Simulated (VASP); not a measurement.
# Ta3Ti2: pressure against volume scale, fitted and tested on a withheld row

System: Ta3Ti2, 2 Ti and 3 Ta in the cell, space group P-4m2. From the study “Ta3Ti2: structure and properties in VASP”.

Method: PBE with D3; plane waves and PAW (Ti_sv, Ta_pv); invented cell (VASP 6.6.1). Settings shared by all rows: PAW datasets (Ti_sv, Ta_pv), PAW release PBE 64, 10×10×3 k-mesh, ENCUT 400 eV, ISMEAR 1, SIGMA 0.2 eV. Spin-orbit coupling is left out, and with elements this heavy it would split and shift bands near the Fermi level. With an odd electron count and no spin the cell is a metal by construction. All values are for a static lattice at zero temperature.

The table, with one value held back:

| volume scale | pressure (GPa) |
| --- | --- |
| 0.94 | 10.99 |
| 0.96 | 6.96 |
| 0.98 | 3.30 |
| 1 | -0.02 |
| 1.02 | -3.04 |
| 1.04 | ? |
| 1.06 | -8.27 |

Q: What pressure should the row at volume scale = 1.04 hold? Fit a suitable law to the other rows.

**Law.** The bulk modulus is B = −dP/d ln V, and it changes with volume, so the pressure is fitted as a parabola in u = ln(V/1). In symbols, P = c0 + c1 u + c2 u², with pressure in GPa.

**Fit.** Least squares on 6 rows gives c0 = -0.02508, c1 = -159.059 and c2 = 303.396.

| volume scale | u | computed | fit | computed − fit |
| --- | --- | --- | --- | --- |
| 0.94 | -0.061875 | 10.99 | 10.978 | 0.012 |
| 0.96 | -0.040822 | 6.96 | 6.974 | -0.014 |
| 0.98 | -0.020203 | 3.30 | 3.312 | -0.012 |
| 1 | 0 | -0.02 | -0.025 | 0.005 |
| 1.02 | 0.019803 | -3.04 | -3.056 | 0.016 |
| 1.06 | 0.058269 | -8.27 | -8.263 | -0.007 |

At V = 1, where u = 0, the slope gives B = −dP/d ln V = 159 GPa. The fit crosses zero pressure at u = -1.6e-4, V = 0.9998.

Shape and fractional positions are held, so this modulus can lie above that of a cell free to relax.

**Prediction.** At volume scale = 1.04, u = 0.039221, so the law predicts -5.797 GPa. The computed value is -5.78 GPa, 0.017 above the prediction (0.3 % of it). The row lies between fitted rows, so this is an interpolation. The miss is 1.5 times the rms residual of the fit, 0.012.

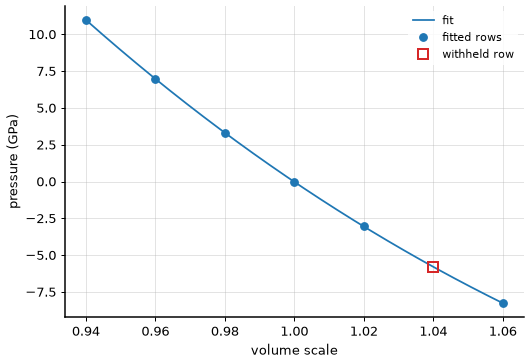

The rows, the fitted law and the withheld row.

Measured cost of this study's runs, whether or not they are used above (VASP, SCF, PBE with dispersion, Ta3Ti2, 5 atoms, k-mesh 10×10×3, cutoff 400 eV): 6 runs, 22 to 23 s each, on 2 MPI ranks of Intel Xeon 6975P-C (Granite Rapids), shared host.

[Hosts, paths, dates, database ids (printed as entryN), source tags and the programs' standing remarks are cut or masked in the printed files.]

[A measured line is paired with the nearest computed mode of its activity, which favours agreement.]

[In band tables of VASP the shares of atoms and orbitals are scaled to a sum of 1 inside the atoms' spheres.]
